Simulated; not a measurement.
# CaF2 (Fluorite, Fm-3m): lattice thermal conductivity

Aim: the lattice thermal conductivity of CaF2 (Fluorite) against temperature, and which phonons carry it.

Experimental results on record:
- thermal conductivity 9.76 W/m/K near room temperature (given in “Predicting the lattice thermal conductivity of solids by solving the Boltzmann transport equation: AFLOW - AAPL an automated, accurate and efficient framework”, 2017, arXiv:1611.05481)

Calculated with an electronic-structure code; DFT r2SCAN, scalar-relativistic, plane waves, PAW.

## Step 1: The structure

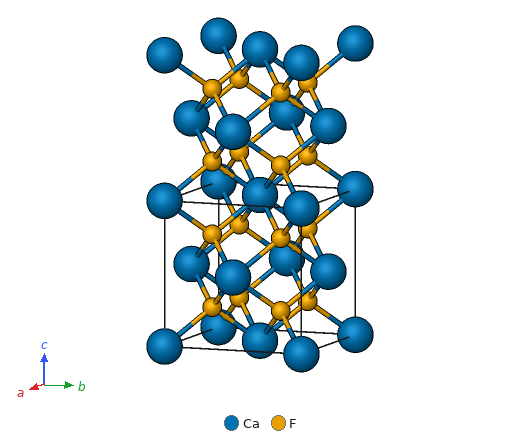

Start, viewed slightly off an axis; calcium blue, fluorine orange. 1×1×2 cells are drawn. This picture shows the conventional cell, with its axes. Some periodic images of atoms are drawn too.

Coordinates:

```cif
data_structure
_symmetry_space_group_name_H-M 'P 1'
_symmetry_Int_Tables_number 1
_cell_length_a 3.8622
_cell_length_b 3.8622
_cell_length_c 3.8622
_cell_angle_alpha 60.000
_cell_angle_beta 60.000
_cell_angle_gamma 60.000
_cell_volume 40.74
loop_
_atom_site_label
_atom_site_type_symbol
_atom_site_fract_x
_atom_site_fract_y
_atom_site_fract_z
_atom_site_occupancy
Ca1 Ca 0.00000 0.00000 0.00000 1
F2 F 0.25000 0.25000 0.25000 1
F3 F 0.75000 0.75000 0.75000 1
```

## Step 2: A first coarse run

Before spending time, one coarse run tells the gap and the pressure of the starting cell.

Contents of input.yaml:

```yaml
crystal:
  lattice:
    - [0.0, 2.731, 2.731]
    - [2.731, 0.0, 2.731]
    - [2.731, 2.731, 0.0]
  atoms:
    - { symbol: Ca, position: [0.0, 0.0, 0.0] }
    - { symbol: F, position: [0.25, 0.25, 0.25] }
    - { symbol: F, position: [0.75, 0.75, 0.75] }
kpoints:
  mp_grid: { grid: [6, 6, 6] }
hamiltonian:
  xc: r2scan
scf:
  occupations: { method: gaussian, width: 0.1 }
output:
  forces: true
  stress: true
  eigenvalues: true
```

On the command line:

```sh
> dft run input.yaml --threads 18 --pin off --max-ram 92160MiB --backend cuda --events-out ev --progress --plain --runs-dir out
```

Numbers of over 12 decimals in the logs are rounded to 6 here.

The program printed:

```text
Engine: dft, aarch64-unknown-linux-gnu
Pseudopotentials: kind: paw
Pseudopotential: Ca, paw, valence charge 10, recommended cutoff 500 eV (meta_gga), Ca.paw
Pseudopotential: F, paw, valence charge 7, recommended cutoff 500 eV (meta_gga), F.paw
Functional definition: r2SCAN
  parameter k0 = 0.174
  parameter k1 = 0.065
  parameter a1 = 4.9479
  exchange = r2scan_x(k0 = k0, k1 = k1, a1 = a1)
  correlation = r2scan_c
device memory: the entry about to start is reckoned to put 0.9 GiB on a device that reports 182.5 GiB free
GPU FFT provider: cuFFT
GPU libraries: cuBLAS 13.8.1, cuFFT 12.4.0, cuSOLVER 12.3.2
GPU matrix products: emulated (plane waves: as basis.precision tells), large ones in fixed point in workspaces of 1.00 GiB
Crystal: 3 atoms, lattice volume = 40.738 Å³
Basis set: ecut = 500 eV, 1037 PW (Γ), exchange–correlation on 120×120×120 points (64 copies of the dense FFT grid, shifted against one another)
Bands: 16, of which v1, the nominal top of the filled ones, is band 12 counted from 1 (11 counted from 0)
Symmetry: 48 space group operations
Space group: Fm-3m (ITA 225), of the structure as read, at distance tolerance 3.4e-5 Å
k-points: 16 of 216
Non-local potential: Ca, projectors of the file, l = 0: 3, l = 1: 2, l = 2: 2
Non-local potential: F, projectors of the file, l = 0: 2, l = 1: 2, l = 2: 1
PAW form: soft (Blöchl's): semilocal exchange-correlation on the pseudo side does not see the compensation charge
PAW frozen core: Ca, regenerated for the run's functional (the file was generated under x = pbe(κ = 0.804, μ = 0.219515), c = pbe(β = 0.066725))
PAW frozen core: F, regenerated for the run's functional (the file was generated under x = pbe(κ = 0.804, μ = 0.219515), c = pbe(β = 0.066725))
PAW one-centre angular grid: Ca, 302 points (default); XC on 160 Gauss nodes
PAW one-centre angular grid: F, 302 points (default); XC on 160 Gauss nodes
Initial density: superposition of atomic densities (neutral atoms: chi_scale 0, normalization atom), corrected by the library's trained network
Initial wavefunctions: pseudopotential atomic-orbital guess
GPU buffer pool allocated for 27000 grid points (all kernels)
GPU transforms: local potential and band sums: pruned to the plane-wave sphere, on 30×30×30
Functional: x = r2scan, c = r2scan; τ floored in thin density (d = 2e-4 eV/Å³)
SCF iter   1: F=—  HF=-3448.048237 eV  |F-HF|=—  |Δ(HF+E_count)|=         —  Δρ=9.95e-3  dr2=3.86e-2  dr2_τ=6.89e-2  ethr=1.77e-3  ⟨swp⟩=6.4  Hψ=1592  notcnv=0
preconditioner: auto → none  [insulator: Δε(μ)=8.241 eV  Ē_g=19.778 eV  σ=0.100 eV  W_gap=1.00  n_scr=14 (ndim 8)  ℏωp=27.3 eV  f_vac=0.116  D(μ)=0.00/eV (n_scr^D=0)  ε∞_Penn≈2.9]
SCF iter   2: F=—  HF=-3448.118983 eV  |F-HF|=—  |Δ(HF+E_count)|=   7.07e-2  Δρ=6.04e-3  dr2=4.68e-3  dr2_τ=1.42e-3  ethr=1.61e-4  ⟨swp⟩=2.1  Hψ=625  notcnv=0
SCF iter   3: F=—  HF=-3448.117963 eV  |F-HF|=—  |Δ(HF+E_count)|=   1.02e-3  Δρ=1.75e-3  dr2=5.07e-4  dr2_τ=1.03e-4  ethr=1.95e-5  ⟨swp⟩=2.0  Hψ=425  notcnv=0
SCF iter   4: F=—  HF=-3448.117924 eV  |F-HF|=—  |Δ(HF+E_count)|=   3.94e-5  Δρ=4.19e-4  dr2=1.82e-5  dr2_τ=7.61e-6  ethr=2.11e-6  ⟨swp⟩=2.1  Hψ=369  notcnv=0
SCF iter   5: F=—  HF=-3448.117886 eV  |F-HF|=—  |Δ(HF+E_count)|=   3.78e-5  Δρ=4.05e-5  dr2=1.88e-7  dr2_τ=5.82e-8  ethr=7.59e-8  ⟨swp⟩=2.2  Hψ=457  notcnv=0
SCF iter   6: F=-3448.117886 eV  HF=-3448.117886 eV  |F-HF|=2.92e-10  |Δ(HF+E_count)|=   1.51e-7  Δρ=1.99e-6  dr2=6.48e-10  dr2_τ=1.13e-10  ethr=4.17e-10  ⟨swp⟩=5.2  Hψ=1305  notcnv=0
SCF 1 converged in 6 iterations: F = -3448.117886 eV  dr2 = 6.48e-10
  greatest PAW one-centre occupation: 0.995 electrons in one spin orbital (limit 2), on the Ca atom at site 0 (counted from 0), in its partial waves of l = 0
SCF converged after 6 iterations
Free energy (F): -3448.117886 eV
Harris-Foulkes:  -3448.117886 eV  (|F-HF|=2.92e-10)
Internal energy: -3448.117886 eV  (E = F + TS)
E sigma→0 (E₀):  -3448.117886 eV
Fermi energy:    6.725017 eV
--- Per-component energies (eV) ---
  E_band       = -209.397653
  E_kinetic    = 696.623653
  E_local      = -1790.446203  (includes V_loc(G=0)·N_el)
  E_nonlocal   = 208.346170
  E_hartree    = 638.309671
  E_xc         = -297.386332
  E_vxc        = -429.370165  (∫ρ·V_xc dr)
  E_paw        = -1269.893124  (= ΣΔE_a)
  E_vpaw       = -200.106436  (= ΣTr[D̂ρ^β])
  E_aug_tail   = 0.002090  (compensation charges beyond the density's cutoff)
  E_vtau       = 28.933220  (kinetic-family band-sum trace: ∫τ·v_τ [+ j·A + Jᵃ·Aᵃ] dr)
  E_ewald      = -1633.390363
  E_core_change = -0.283448  (= ΣΔE_core)
  E_smearing   = -0.000000  (= −TS)
  E_closure    = 0.000000  (closes the sum)
  Σ components = -3448.117886   (vs F -3448.117886, Δ=0.00e0)
--- Forces (eV/Å), atoms counted from 1 ---
  atom   1  Ca     0.00000000    -0.00000000     0.00000000
  atom   2  F      0.00000000    -0.00000000     0.00000000
  atom   3  F     -0.00000000     0.00000000     0.00000000
  max |Σ_I F_I| component: 8.10e-18 eV/Å
--- Stress (GPa, compression-positive) ---
       -1.092678       0.000000       0.000000
        0.000000      -1.092678       0.000000
       -0.000000      -0.000000      -1.092678
  P = ⅓ Tr σ = -1.0927 GPa (-10.927 kbar)
--- Band table (eV; the first three rows and the last of 16) ---
  k-point 0: bands = [... 8 lower, 0.6511, 2.4873, 2.4873, 2.4873, 10.7026, 12.7380, 12.7380, 14.9099]
  k-point 1: bands = [... 8 lower, 0.8635, 2.1988, 2.3664, 2.3664, 11.3685, 12.7859, 12.7859, 14.6680]
  k-point 2: bands = [... 8 lower, 1.2739, 1.7183, 2.0924, 2.0924, 12.6049, 12.8814, 12.8814, 14.3893]
  k-point 15: bands = [... 8 lower, 1.3904, 2.0392, 2.4517, 2.6829, 11.7318, 13.3699, 13.4062, 13.9460]
```

The job ended after 1.3 s (1 × NVIDIA GB200 with 18 threads of Arm Neoverse V2, shared host; peak memory 1.1 GiB; 2.1 s of CPU time).

The column dr2 measures how far the density is from self-consistency, as an energy; F and HF (Harris–Foulkes) agree once it is small.

Numbers from this step:

```
pressure          : -1.093 GPa
gap on the k-mesh : 7.957 eV
volume per atom   : 13.58 Å³
```

The start is under -1.1 GPa at this level and looks like an insulator or semiconductor on this mesh.

## Step 3: Finding the static equilibrium

Phonons are second derivatives about a minimum, so cell and atoms are relaxed first, inside the symmetry of the start.

input.yaml, the sections that differ from step 2:

```yaml
kpoints:
  mp_grid: { grid: [8, 8, 8] }
scf:
  occupations: { method: gaussian, width: 0.02 }
relax:
  adjacent_minimum: "off"
  f_tol: 0.005
  max_steps: 80
  cell: { stress_tol: 0.05 }
# crystal, hamiltonian, output: as in step 2
```

The program printed:

```text
[...]
Crystal: 3 atoms, lattice volume = 40.738 Å³
Basis set: ecut = 500 eV, 1037 PW (Γ), exchange–correlation on 120×120×120 points (64 copies of the dense FFT grid, shifted against one another)
Bands: 16, of which v1, the nominal top of the filled ones, is band 12 counted from 1 (11 counted from 0)
Symmetry: 48 space group operations
[...]
k-points: 29 of 512
[...]
SCF iter   1: F=—  HF=-3448.048282 eV  |F-HF|=—  |Δ(HF+E_count)|=         —  Δρ=9.99e-3  dr2=3.89e-2  dr2_τ=6.90e-2  ethr=1.77e-3  ⟨swp⟩=7.0  Hψ=2891  notcnv=0
[...]
SCF iter   2: F=—  HF=-3448.119067 eV  |F-HF|=—  |Δ(HF+E_count)|=   7.08e-2  Δρ=6.09e-3  dr2=4.79e-3  dr2_τ=1.44e-3  ethr=1.62e-4  ⟨swp⟩=3.0  Hψ=1208  notcnv=0
[...]
SCF iter   6: F=-3448.117930 eV  HF=-3448.117930 eV  |F-HF|=4.24e-10  |Δ(HF+E_count)|=   1.47e-7  Δρ=2.10e-6  dr2=5.31e-10  dr2_τ=1.46e-10  ethr=4.17e-10  ⟨swp⟩=5.0  Hψ=2325  notcnv=0
SCF 1 converged in 6 iterations: F = -3448.117930 eV  dr2 = 5.31e-10
[...]
relax step   1: F+E_penalty+E_count = -3448.11793038 eV  Δ(F+E_penalty+E_count) = +0.000e0 eV  max|allowed force component| = 1.542e-18 eV/Å  Δτ_max = 0.0000 Å  P = -1.093 GPa  Ω = 40.738 Å³  (6 SCF iters, dr2 threshold 1.00e-7 eV, accepted)
[...]
Crystal: 3 atoms, lattice volume = 40.299 Å³
Basis set: ecut = 500 eV, 965 PW (Γ), exchange–correlation on 120×120×120 points (64 copies of the dense FFT grid, shifted against one another)
[...]
iter 1 solved again at ethr=1.36e-6 eV; its pass at ethr=3.10e-3 eV (dr2=3.25e-4 eV) is discarded
[...]
SCF iter   2: F=—  HF=-3448.119991 eV  |F-HF|=—  |Δ(HF+E_count)|=   2.32e-3  Δρ=4.21e-4  dr2=5.56e-5  dr2_τ=7.74e-6  ethr=1.36e-6  ⟨swp⟩=2.0  Hψ=928  notcnv=0
[...]
SCF iter   5: F=-3448.119970 eV  HF=-3448.119970 eV  |F-HF|=8.01e-9  |Δ(HF+E_count)|=   1.70e-7  Δρ=5.77e-6  dr2=5.87e-9  dr2_τ=3.56e-9  ethr=1.25e-9  ⟨swp⟩=5.0  Hψ=2158  notcnv=0
SCF 2 converged in 5 iterations: F = -3448.119970 eV  dr2 = 5.87e-9
relax step   2: F+E_penalty+E_count = -3448.11996988 eV  Δ(F+E_penalty+E_count) = -2.039e-3 eV  max|allowed force component| = 2.120e-17 eV/Å  Δτ_max = 0.0000 Å  P = -0.163 GPa  Ω = 40.299 Å³  energy of the carried Pulay correction = +3.068e-4 eV  (5 SCF iters, dr2 threshold 3.00e-7 eV, accepted)
[...]
Crystal: 3 atoms, lattice volume = 40.223 Å³
[...]
SCF iter   4: F=-3448.120062 eV  HF=-3448.120062 eV  |F-HF|=2.92e-9  |Δ(HF+E_count)|=   8.54e-9  Δρ=8.34e-6  dr2=1.72e-8  dr2_τ=3.35e-9  ethr=2.78e-10  ⟨swp⟩=5.2  Hψ=2219  notcnv=0
SCF 3 converged in 4 iterations: F = -3448.120062 eV  dr2 = 1.72e-8
relax step   3: F+E_penalty+E_count = -3448.12006188 eV  Δ(F+E_penalty+E_count) = -9.200e-5 eV  max|allowed force component| = 3.200e-17 eV/Å  Δτ_max = 0.0000 Å  P = +0.003 GPa  Ω = 40.223 Å³  energy of the carried Pulay correction = +3.606e-4 eV  (4 SCF iters, dr2 threshold 6.67e-8 eV, accepted)
[...]
SCF iter   1: F=—  HF=-3448.119656 eV  |F-HF|=—  |Δ(HF+E_count)|=         —  Δρ=5.97e-5  dr2=1.53e-7  dr2_τ=4.78e-7  ethr=1.07e-7  ⟨swp⟩=3.4  Hψ=4188  notcnv=0
[...]
SCF iter   2: F=—  HF=-3448.119671 eV  |F-HF|=—  |Δ(HF+E_count)|=   1.45e-5  Δρ=2.87e-5  dr2=4.11e-8  dr2_τ=6.13e-8  ethr=6.36e-10  ⟨swp⟩=2.0  Hψ=779  notcnv=0
[...]
SCF iter   5: F=-3448.119671 eV  HF=-3448.119671 eV  |F-HF|=1.36e-12  |Δ(HF+E_count)|=  1.16e-10  Δρ=2.23e-7  dr2=6.38e-12  dr2_τ=4.30e-12  ethr=1.00e-12  ⟨swp⟩=5.4  Hψ=1962  notcnv=0
SCF 4 converged in 5 iterations: F = -3448.119671 eV  dr2 = 6.38e-12
relax step   4: F+E_penalty+E_count = -3448.11967078 eV  Δ(F+E_penalty+E_count) = +3.911e-4 eV  max|allowed force component| = 2.930e-17 eV/Å  Δτ_max = 0.0000 Å  P = +0.014 GPa  Ω = 40.223 Å³  stress off target by 1.41e-2 GPa  SCF on the basis re-selected at this cell (its energy is not comparable with the rows above)  (5 SCF iters)
basis re-selected at this cell: Δ(F+E_penalty+E_count) = +3.911e-4 eV, ΔP = +0.011 GPa vs the last step (what re-selecting the basis moved, of the pressure what is left beyond the Pulay correction that the steps carried, after the strain that the cell walked since its last selection, with what the two solves' SCF thresholds leave and, on support functions, any second-order correction that the steps lacked; it is no m [...]
SCF converged after 5 iterations
Free energy (F): -3448.119671 eV
[...]
Internal energy: -3448.119671 eV  (E = F + TS)
E sigma→0 (E₀):  -3448.119671 eV
Fermi energy:    6.884678 eV
[...]
--- Stress (GPa, compression-positive) ---
        0.014059       0.000000      -0.000000
       -0.000000       0.014059       0.000000
       -0.000000       0.000000       0.014059
  P = ⅓ Tr σ = 0.0141 GPa (0.141 kbar)
--- Band table (eV; the first three rows and the last of 29) ---
  k-point 0: bands = [... 8 lower, 0.7331, 2.6074, 2.6074, 2.6074, 10.9011, 12.9112, 12.9112, 15.1358]
  k-point 1: bands = [... 8 lower, 0.8619, 2.4310, 2.5360, 2.5360, 11.2981, 12.9405, 12.9405, 14.9810]
  k-point 2: bands = [... 8 lower, 1.1666, 2.0571, 2.3535, 2.3535, 12.1995, 13.0109, 13.0109, 14.7247]
  k-point 28: bands = [... 8 lower, 1.8145, 1.8145, 2.5966, 2.7732, 11.9922, 13.4886, 13.8086, 13.8086]
--- Relaxed structure (3 steps of the walk, 3 accepted, 1 SCFs on fresh bases) ---
  F+E_penalty+E_count = -3448.11967078 eV   max|allowed force component| = 2.930e-17 eV/Å   (the final SCF, on the basis selected at the relaxed cell)
  cell:  # Å, volume = 40.2229 Å³
    - [0, 2.719451, 2.719451]
    - [2.719451, 0, 2.719451]
    - [2.719451, 2.719451, 0]
  atoms:
    - { symbol: Ca, position: [0, 0, 0] }
    - { symbol: F, position: [0.25, 0.25, 0.25] }
    - { symbol: F, position: [0.750000, 0.750000, 0.750000] }
```

The job ended after 2.8 s (1 × NVIDIA GB200 with 18 threads; peak memory 1.1 GiB).

The steps of the relaxation:

| step | energy less that of the first step (eV) | largest force component (eV/Å) | pressure (GPa) | volume (Å³) |
| --- | --- | --- | --- | --- |
| 1 | 0.0000 | 0.0000 | -1.09 | 40.74 |
| 2 | -0.0020 | 0.0000 | -0.16 | 40.30 |
| 3 | -0.0021 | 0.0000 | 0.00 | 40.22 |
| 4* | -0.0017 | 0.0000 | 0.01 | 40.22 |

Relaxation steps marked * repeat the geometry before them on a plane-wave basis chosen anew for their cell, so energy and pressure can jump there.

Forces are held to the 48 operations that the run works with; a distortion that breaks them can't arise in this run.

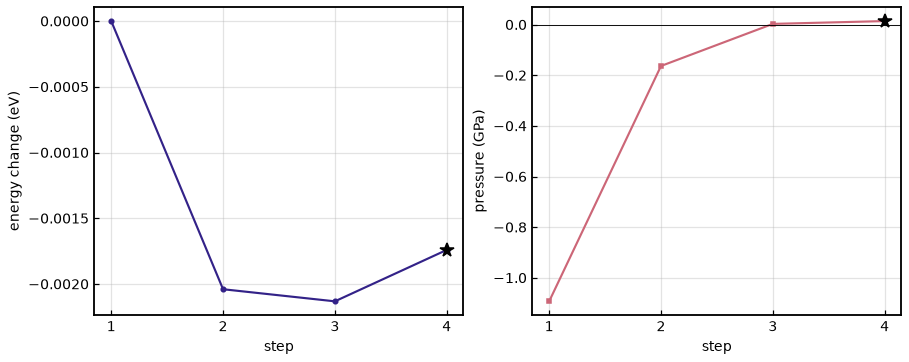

Energy and pressure along the relaxation. Stars mark steps on a basis chosen anew.

| conventional cell, symmetrised | before | after | change |
| --- | --- | --- | --- |
| a (Å) | 5.462 | 5.439 | -0.4 % |
| b (Å) | 5.462 | 5.439 | -0.4 % |
| c (Å) | 5.462 | 5.439 | -0.4 % |
| volume (Å³/atom) | 13.58 | 13.41 | -1.3 % |

Final coordinates:

```
Ca F
1.0
     0.00000    2.71945    2.71945
     2.71945    0.00000    2.71945
     2.71945    2.71945    0.00000
Ca F
1 2
Cartesian
  0.0000 0.0000 0.0000
  1.3597 1.3597 1.3597
  4.0792 4.0792 4.0792
```

This step gave:

```yaml
pressure: 0.01406 GPa
gap_on_the_k_mesh: 8.033 eV
volume_per_atom: 13.41 Å³
```

The relaxation ends with a pressure of 0.01 GPa.

## Step 4: Relaxing to small residual forces and stress

The relaxation is repeated with tighter thresholds on force and stress, since phonons are sensitive to what is left; a change of mesh or smearing in the input moves the cell too.

Contents of input.yaml:

```yaml
crystal:
  lattice:
    - [0.0, 2.7194514178, 2.7194514178]
    - [2.7194514178, 0.0, 2.7194514178]
    - [2.7194514178, 2.7194514178, 0.0]
  atoms:
    - { symbol: Ca, position: [0.0, 0.0, 0.0] }
    - { symbol: F, position: [0.25, 0.25, 0.25] }
    - { symbol: F, position: [0.75, 0.75, 0.75] }
kpoints:
  mp_grid: { grid: [9, 9, 9] }
hamiltonian:
  xc: r2scan
scf:
  occupations: { method: fixed }
output:
  forces: true
  stress: true
  eigenvalues: true
relax:
  adjacent_minimum: "off"
  f_tol: 0.001
  max_steps: 60
  cell: { stress_tol: 0.01 }
```

The program printed:

```text
[...]
GPU FFT provider: cuFFT
GPU libraries: cuBLAS 13.8.1, cuFFT 12.4.0, cuSOLVER 12.3.2
[...]
Crystal: 3 atoms, lattice volume = 40.223 Å³
Basis set: ecut = 500 eV, 965 PW (Γ), exchange–correlation on 120×120×120 points (64 copies of the dense FFT grid, shifted against one another)
[...]
k-point 34: bands = [... 8 lower, 1.6884, 1.9210, 2.5848, 2.7248, 12.0051, 13.4732, 13.7565, 13.9099]
--- Relaxed structure (2 steps of the walk, 2 accepted, 1 SCFs on fresh bases) ---
[...]
cell:  # Å, volume = 40.2284 Å³
    - [0, 2.719574, 2.719574]
    - [2.719574, 0, 2.719574]
    - [2.719574, 2.719574, 0]
  atoms:
    - { symbol: Ca, position: [0, 0, 0] }
    - { symbol: F, position: [0.250000, 0.250000, 0.250000] }
    - { symbol: F, position: [0.75, 0.75, 0.75] }
[key lines of the parts left out:]
SCF converged after 4 iterations
Free energy (F): -3448.119654 eV
Fermi energy:    2.848676 eV
P = ⅓ Tr σ = 0.0023 GPa (0.023 kbar)
```

Wall time 2.6 s (1 × NVIDIA GB200 with 18 threads); peak memory 1.1 GiB; 4.5 s of CPU time.

Little changed from the start: no atom moved by 0.005 Å and no cell edge by 0.1 %.

This step gave:

| Quantity | Value |
| --- | --- |
| pressure | 0.002297 GPa |
| gap on the k-mesh | 8.050 eV |

The residual pressure is 0.0023 GPa, small enough for phonons.

## Step 5: A faulty attempt

This input was changed on purpose, to see how the program answers.

Contents of input.yaml:

```yaml
crystal:
  lattice:
    - [0.0, 2.7195741635, 2.7195741635]
    - [2.7195741635, 0.0, 2.7195741635]
    - [2.7195741635, 2.7195741635, 0.0]
  atoms:
    - { symbol: Ca, position: [0.0, 0.0, 0.0] }
    - { symbol: F, position: [0.25, 0.25, 0.25] }
    - { symbol: F, position: [0.75, 0.75, 0.75] }
kpoints:
  mp_grid: { grid: [6, 6, 6] }
hamiltonian:
  xc: r2scan
scf:
  occupations: { method: fixed }
  max_iter: 60
output:
  eigenvalues: true
phonons:
  supercell: [2, 2, 2]
  dielectric: false
  lattice_thermal_conductivity:
    qmesh: [11, 11, 11]
    temperatures: [300]
    isotope_mass_variance: [{ species: Ca, variance: 0.0002976 }, { species: F, variance: 0.0 }]
```

The program printed:

```text
Error: invalid value for `phonons.lattice_thermal_conductivity`: set without third_order — the Boltzmann solve scatters phonons through the third-order force constants, which that block's batch computes; add phonons.third_order (supercell and pair_cutoff), or remove lattice_thermal_conductivity
```

It took 0.02 s on 18 threads; peak memory 0.035 GiB.

The input was rejected at the start.

The program's message: “Error: invalid value for `phonons.lattice_thermal_conductivity`: set without third_order — the Boltzmann solve scatters phonons through the third-order force constants, which that block's batch comput …”

The fault put into the input: a conductivity without third-order constants.

(Part 1 of 3 ends here.)

[Logs are printed without paths, hosts, clocks, repeated set-up lines and the standing remarks that a program may print on its own settings, such as how far it seeks lower states.]

[Hosts, paths, dates, database ids (printed as entryN), source tags and the programs' standing remarks are cut or masked in the printed files.]

[A step with changed settings may run another functional than the one named; its input shows which.]
